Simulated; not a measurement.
# Atoms in MgH₂

MgH₂ (space group Pbcn, No. 60), a = 4.420 Å, b = 5.339 Å and c = 4.843 Å. Cell and atoms were relaxed with LDA.

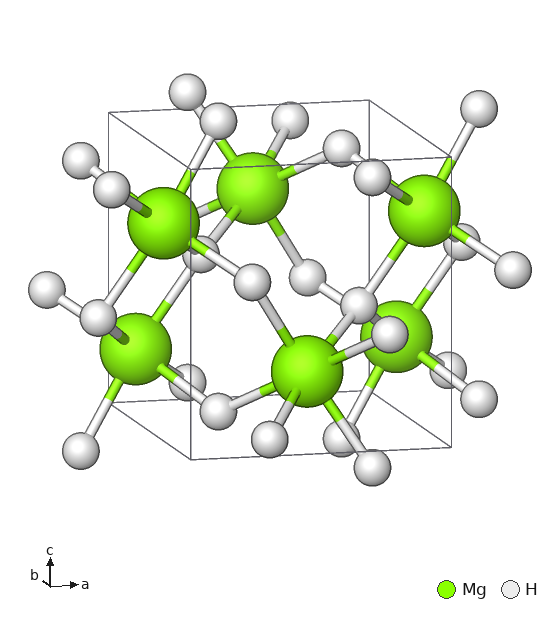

Thin lines mark the conventional cell. Atoms beyond the cell are drawn where they complete the neighbours of those inside.

**How many H atoms surround each Mg, and how far away?** Six H, 1.88–1.97 Å away.

**And seen from H: to which atoms is it bound?** To three Mg.

**Which formula do these two numbers give?** Each Mg has 6 bonds to H and each H has 3 to Mg, so there are 6/3 = 2 H for each Mg: MgH₂.

Whether MgH₂ takes this structure at room conditions isn't tested here.

The run (cell relaxation, LDA, MgH2, 12 atoms, k-mesh 6×5×6, cutoff 420 eV) took 7.5 s on 4 threads of Arm Neoverse V2, shared host.
